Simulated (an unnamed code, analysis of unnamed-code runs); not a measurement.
# V_S (site 2) in SrAl2S4 (Cccm), charge +1, part 2 of 2

One charge state (+1) of a vacancy in SrAl2S4 (Cccm), run in a cell of 56 host atoms with 1 S taken out.

unnamed code; plane-wave PAW DFT, PBEsol; relaxation and single points of a defect supercell at fixed charge in a uniform background.

So far: Set-up; Relaxing the atoms, PBEsol.

### 3. Single point

Level of this step: plane-wave PAW DFT, PBEsol; single point of a charged defect supercell on the structure relaxed with PBEsol (unnamed code).

This run also reports how far each state near the gap is spread, and the spin density at the nuclei.

File qp1_M1.point/input.yaml:

```yaml
crystal:
  checkpoint: "../qp1_M1.relax_smeared.run"
  host: checkpoint
total_charge: 1
basis:
  ecutwfc: 420
  xc_grid: 2
hamiltonian:
  xc: pbesol
kpoints:
  mp_grid: { grid: [1, 1, 1] }
magnetization:
  spin_polarized: true
  initial_magnetization: 1
  spin_locking: { lock_magnetization: hard }
scf:
  occupations: { method: fermi_dirac, width: 0.01 }
  max_iter: 60
output:
  forces: true
  eigenvalues: true
  charged_corrections:
    epsilon: [5.15, 4.65, 4.64]
    static_epsilon: [9.32, 8.46, 7.92]
    defect_position: [0.417431, 0.417431, 0.832569]
  eigenstates: { localisation: true }
  populations: true
  efg: {}
  band_densities: [{ bands: [v1, v1] }, { bands: [c1, c1] }]
  write_density: true
  write_potential: true
  volumetric_format: npy
checkpoint:
  read: "../qp1_M1.relax_smeared.run"
  write: "../qp1_M1.point.run"
  compress: false
  write_wavefunctions: false
  write_every: 100000
```

Command:

```
$ dft run input.yaml --threads 4 --pin off --max-ram 7536MiB --backend cpu --events-out ev --progress --plain --runs-dir out
```

Numbers of over 12 decimals in the logs are rounded to 6 here.

What it wrote:

```text
[...]
crystal.checkpoint: the structure is that of <dir>, a `relax` run, at its step 6: its result, under pbesol at a charge of 1 e; 55 atoms read, 0 with a starting moment; crystal.structure_sha256 for this input is
Sr: output.efg is read without spin–orbit coupling, which moves field gradients at and beside such atoms by some per cent and up to a factor of two; PAW files take it under magnetization.noncollinear and magnetization.spin_orbit
[...]
Crystal: 55 atoms, lattice volume = 1277.713 Å³
Basis set: ecut = 420 eV, 24919 PW (Γ), exchange–correlation on 200×162×160 points (8 copies of the dense FFT grid, shifted against one another)
Bands: 212, of which v1, the nominal top of the filled ones, is band 157 counted from 1 (156 counted from 0)
Symmetry: 1 space group operations
[...]
k-points: 1
[...]
Starting moments: Σ|m| = 1 μB on 55 of 55 sites; this step starts from the density that it was given
[...]
SCF iter   1: F=—  HF=-63846.674342 eV  |F-HF|=—  |Δ(HF+E_count)|=         —  Δρ=4.00e-7 (↑3.73e-7 ↓4.00e-7)  dr2=1.01e-8  dr2_m=2.62e-10  M=1.000 μB ∫|m|=1.051 μB  β_m=0.30  ethr=1.02e-11  ⟨swp⟩=5.5  Hψ=1046  notcnv=0
[...]
SCF iter   2: F=-63846.674342 eV  HF=-63846.674342 eV  |F-HF|=3.87e-9  |Δ(HF+E_count)|=   2.23e-9  Δρ=3.00e-7 (↑2.87e-7 ↓3.00e-7)  dr2=5.86e-9  dr2_m=1.59e-10  M=1.000 μB ∫|m|=1.051 μB  ethr=3.24e-12  ⟨swp⟩=6.5  Hψ=1916  notcnv=0
SCF 1 converged in 2 iterations: F = -63846.674342 eV  dr2 = 5.86e-9
[...]
SCF converged after 2 iterations
Magnetization: 1.0000 μB (157.0000 up, 156.0000 down)
Absolute magnetization: 1.0538 μB (∫|ρ↑−ρ↓|, with the PAW one-centre terms)
[...]
Per-site moments (μB) at R_I (Å): [(0.000945564, 1.258042), (0.000528377, 1.251104), (0.000946216, 1.257938), [... 52 left out ...]
Free energy (F): -63846.674342 eV
[...]
Internal energy: -63846.674342 eV  (E = F + TS)
E sigma→0 (E₀):  -63846.674342 eV
Fermi energy:    5.548386 (↑ 6.303791, ↓ 5.169068) eV
[...]
--- Forces (eV/Å), atoms counted from 1 ---
  atom   1  Sr    -0.00031518    -0.00010752    -0.00005123
  atom   2  Sr     0.00022426     0.00045782     0.00023718
  [... 3 atoms left out ...]
  atom   6  Sr    -0.00021278    -0.00014092    -0.00026649
  [... 1 atom left out ...]
  atom   8  Sr     0.00014836     0.00156143    -0.00033435
  [... 3 atoms left out ...]
  atom  12  Al    -0.00011152    -0.00007955     0.00135773
  [... 1 atom left out ...]
  atom  14  Al    -0.00060323     0.00009996     0.00050038
  [... 3 atoms left out ...]
  atom  18  Al    -0.00008599    -0.00029302    -0.00171535
  [... 9 atoms left out ...]
  atom  28  S     -0.00000222     0.00030120     0.00062289
  [... 1 atom left out ...]
  atom  30  S      0.00069499    -0.00008909     0.00042680
  [... 17 atoms left out ...]
  atom  48  S      0.00005663    -0.00064882    -0.00029640
  atom  49  S      0.00027113     0.00029129     0.00010525
  [... 2 atoms left out ...]
  atom  52  S     -0.00043291    -0.00001673     0.00022088
  [... 3 atoms left out ...]
  max |Σ_I F_I| component: 1.47e-5 eV/Å
--- PAW observables at the nuclei: V_zz in 10²¹ V/m², potentials from the cell's mean, atoms counted from 1 ---
  [... 10 lines on atoms farther from the defect left out ...]
  atom   6  Sr V_zz =    +4.898219   η = 0.6321   by run symmetry: allowed
            electrostatic potential = -5505.948537 V   contact ρ = 400380.580653 e/Å³   contact ρ_s (e/Å³): all electrons +0.027186, valence +0.027089
  [... 2 lines on atoms farther from the defect left out ...]
  atom   8  Sr V_zz =    +4.901400   η = 0.6318   by run symmetry: allowed
[...]
atom  12  Al V_zz =    +3.822552   η = 0.5099   by run symmetry: allowed
[...]
atom  14  Al V_zz =    +3.828621   η = 0.5094   by run symmetry: allowed
[...]
atom  18  Al V_zz =    -1.261840   η = 0.3113   by run symmetry: allowed
[...]
atom  28  S  V_zz =    +5.365009   η = 0.9757   by run symmetry: allowed
[...]
atom  30  S  V_zz =    +5.361960   η = 0.9763   by run symmetry: allowed
[...]
atom  48  S  V_zz =    -7.331536   η = 0.3747   by run symmetry: allowed
[...]
atom  49  S  V_zz =    -5.345848   η = 0.4906   by run symmetry: allowed
[...]
atom  52  S  V_zz =    -5.347283   η = 0.4910   by run symmetry: allowed
[...]
F Makov-Payne    = n/a  (the rows are of the electrons' constant alone; dft place-levels tells what screens the charge)
[...]
--- Band table (eV) ---
[...]
--- Löwdin populations: 55 sites ---
  site symbol       q [e]    m [muB]
     0     Sr      8.3099     0.0024
     1     Sr      8.3069     0.0042
  [... 3 atoms left out ...]
     5     Sr      8.3049     0.0072
  [... 1 atom left out ...]
     7     Sr      8.3049     0.0072
  [... 3 atoms left out ...]
    11     Al      2.5470     0.3217
  [... 1 atom left out ...]
    13     Al      2.5468     0.3212
  [... 3 atoms left out ...]
    17     Al      2.4421     0.0001
  [... 9 atoms left out ...]
    27      S      6.5318     0.0242
  [... 1 atom left out ...]
    29      S      6.5317     0.0242
  [... 17 atoms left out ...]
    47      S      6.4774     0.1600
    48      S      6.5778     0.0020
  [... 2 atoms left out ...]
    51      S      6.5778     0.0020
  [... 3 atoms left out ...]
  spilling = 0.012345 (of n_electrons = 313.000000)
--- Band densities, each state counted as filled ---
  window                                       electrons  max residual (eV)  cut levels
  bands: [v1, v1]                    1.000000 + 1.000000             3.0e-5           0
  bands: [c1, c1]                    1.000000 + 1.000000             1.5e-5           0
```

Run time: 9.5 s. Hardware: 4 threads of Intel Xeon 6975P-C (Granite Rapids), shared host; peak memory 1.9 GiB.

States next to the filling edge at the first k-point, on the run's own zero (eigenstates.tsv). The participation number counts the atoms that a state is spread over, of 55; bands count from 0.

```
spin  band  energy (eV)  occupation  participation  largest share on  share
down   150        4.011        1.00           36.2               S41   0.04
down   151        4.030        1.00           15.7               S54   0.11
down   152        4.131        1.00           26.8               S47   0.09
down   153        4.173        1.00           18.6               S53   0.11
down   154        4.268        1.00           18.9               S47   0.07
down   155        4.321        1.00           18.8               S36   0.07
down   156        6.017        0.00            6.2              Al12   0.26
down   157        8.013        0.00            9.3              Al12   0.21
down   158        8.155        0.00           40.5               Sr6   0.05
down   159        8.258        0.00           50.0               Al9   0.03
down   160        8.330        0.00           47.4               Sr5   0.03
  up   151        4.006        1.00           35.9               S41   0.04
  up   152        4.127        1.00           26.1               S47   0.10
  up   153        4.167        1.00           18.8               S53   0.12
  up   154        4.266        1.00           18.9               S47   0.07
  up   155        4.320        1.00           18.8               S36   0.07
  up   156        5.080        1.00            6.2              Al12   0.25
  up   157        7.528        0.00            6.6              Al12   0.26
  up   158        8.144        0.00           40.7               Sr6   0.05
  up   159        8.228        0.00           49.8               Sr6   0.03
  up   160        8.319        0.00           48.3               Sr6   0.03
  up   161        8.391        0.00           32.1              Al12   0.07
```

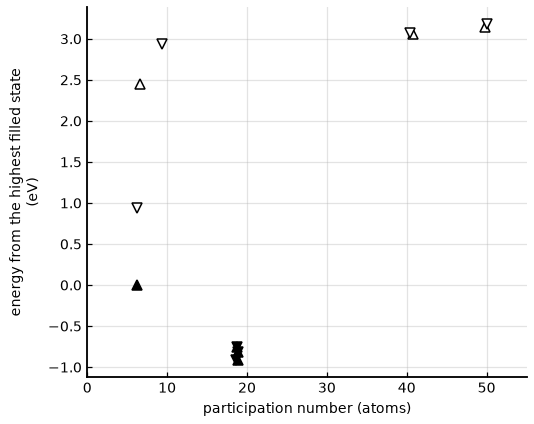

States next to the filling edge at the first k-point: energy against spread. Filled marks are occupied, open marks empty; triangles up and down are the spins.

Under PBEsol at the zone centre alone, the highest filled state is spin up, spread over 6 of 55 atoms, and the lowest empty one, 0.94 eV above it, is spin down, spread over 6 of 55 atoms.

Löwdin populations of the atoms near the centre, and their excess over far atoms of the same element, which can also hold differences between inequivalent host sites (the log counts sites from 0):

```
atom  distance from the centre (Å)  electrons  excess
Al12                          2.38      2.547   0.099
Al14                          2.39      2.547   0.099
 Sr8                          3.24      8.305  -0.005
 Sr6                          3.26      8.305  -0.005
 S52                          3.41      6.578   0.012
 S49                          3.42      6.578   0.012
 S48                          3.55      6.477  -0.089
 S28                          3.67      6.532  -0.034
```

The largest moments in the atoms' spheres: S48 0.10, Al12 0.05, Al14 0.05, S28 0.02, S30 0.02, S31 0.01 μB.

Contact couplings A = (2/3) μ0 ge μB gN μN ρs / (2S h), for each element's most abundant magnetic isotope:

```
atom  isotope  distance from the centre (Å)  contact spin density (e/Å³)  A (MHz)
Al12     27Al                          2.38                         1.03    177.1
Al14     27Al                          2.39                         1.02    176.5
 S48      33S                          3.55                        0.181      9.2
 S45      33S                          6.82                        0.155      7.9
 S29      33S                          6.99                        0.121      6.1
 S27      33S                          6.98                        0.121      6.1
Al16     27Al                          5.74                       0.0354      6.1
Al10     27Al                          5.76                       0.0354      6.1
 S31      33S                          3.88                        0.113      5.7
 S25      33S                          3.88                        0.113      5.7
```

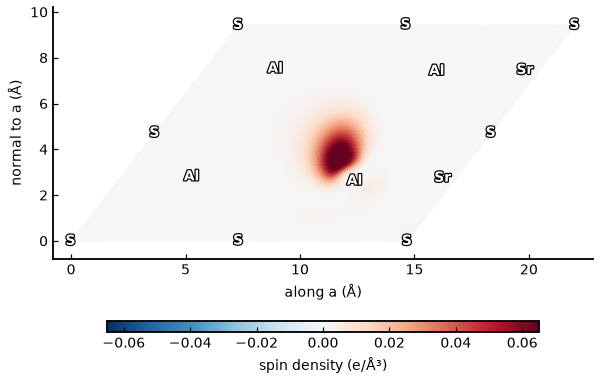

Spin density in the ac plane at fractional y = 0.417, through the centre, with atoms of Sr and Al and S within 0.45 Å of it.

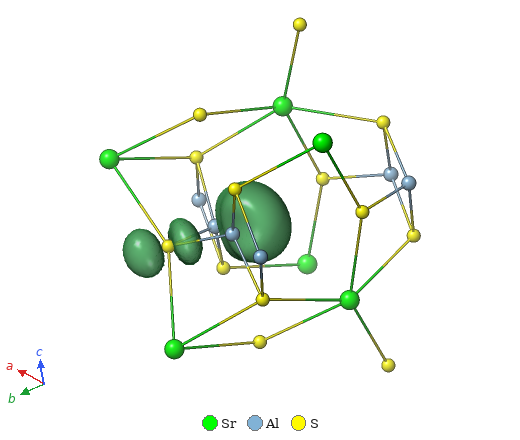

Surface of spin density = 0.022 e/Å³, which holds about 50 % of the integral of its size. Atoms within 5.5 Å of the centre are drawn.

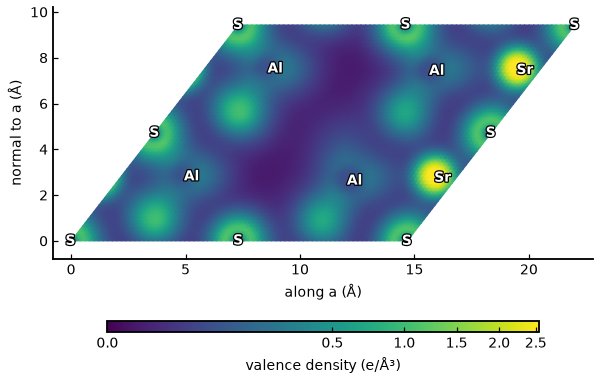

Valence density in the ac plane at fractional y = 0.417, through the centre, with atoms of Sr and Al and S within 0.45 Å of it. It is the smooth field of the valence electrons, not physical close to the nuclei. The colour scale is stretched toward low values.

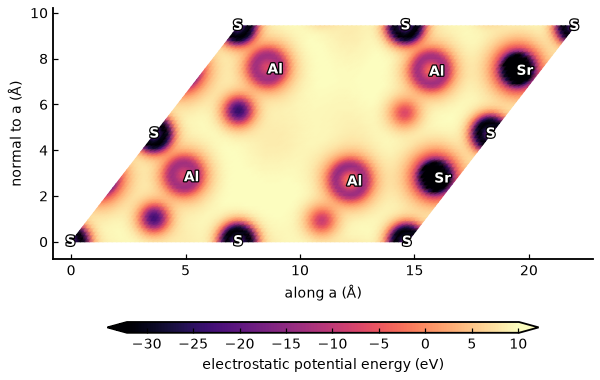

Electrostatic potential energy in the ac plane at fractional y = 0.417, through the centre, with atoms of Sr and Al and S within 0.45 Å of it. With pseudopotentials it is smooth inside the atoms' cores, unlike the true potential.

From the caveats of place-levels on the PBEsol run of this state at the zone centre alone, each cut to its opening words:

- charge +1 (1 μB): its only k-point is the zone centre, where a defect's energies can be off by tenths of an eV or more
- charge +1 (1 μB): its displacements don't fall off away from the defect: farther atoms stand 0.029 Å off the host's places
- charge +1 (1 μB): flagged: stability check not made

### 4. Summary of results

* charge: +1
* total moment: 1.00 μB, locked in the input
* energy gained in the first finished relaxation of this state as set up: 1.65 eV, from the randomly displaced start
* largest displacement from the ideal sites: 0.15 Å
* atoms nearest to the centre: Al 2.38, Al 2.39, Sr 3.24, Sr 3.26, S 3.41, S 3.42 Å
* highest filled state at the first k-point: spin up, spread over 6 of 55 atoms
* lowest empty state at the first k-point: 0.94 eV above it, spin down, spread over 6 of 55 atoms
* largest contact hyperfine coupling: 177 MHz (27Al, Al12)

What this shows: At charge +1 the cell relaxes by 1.65 eV from its start (a figure that depends in part on that start) in its first finished relaxation; after the last one (PBEsol) atoms stand up to 0.15 Å from the ideal sites; at the first k-point the highest filled state is spread over 6 of 55 atoms and the lowest empty one lies 0.94 eV above it. place-levels (PBEsol) holds charge +1 at 1 μB. The energy fell by 1.651 eV from the randomly displaced start; against the sites as typed, Al14 ends farthest off, by 0.15 Å, once the mean shift is taken out. Against a neutral run at the same places, place-levels reads the difference in charge as narrow (1.26 Å where it is widest against the cell, wide from 1.60 Å); the carrier so read can be that of either run. Limits: sampling at the zone centre alone can move energies of charged and open-shell states by tenths of an eV or more in cells of this size; PBEsol makes the gap too small and tends to spread out bound carriers.

[Logs are printed without paths, hosts, clocks, repeated set-up lines and the standing remarks that a program may print on its own settings, such as how far it seeks lower states.]

[Hosts, paths, dates, database ids (printed as entryN), source tags and the programs' standing remarks are cut or masked in the printed files.]

[A defect's name tells the site on which it was built; relaxed atoms can leave that site.]

[For some hosts the program warned that the k-mesh of the response run may be too coarse for force constants and the static dielectric constant; such warnings are not shown here.]
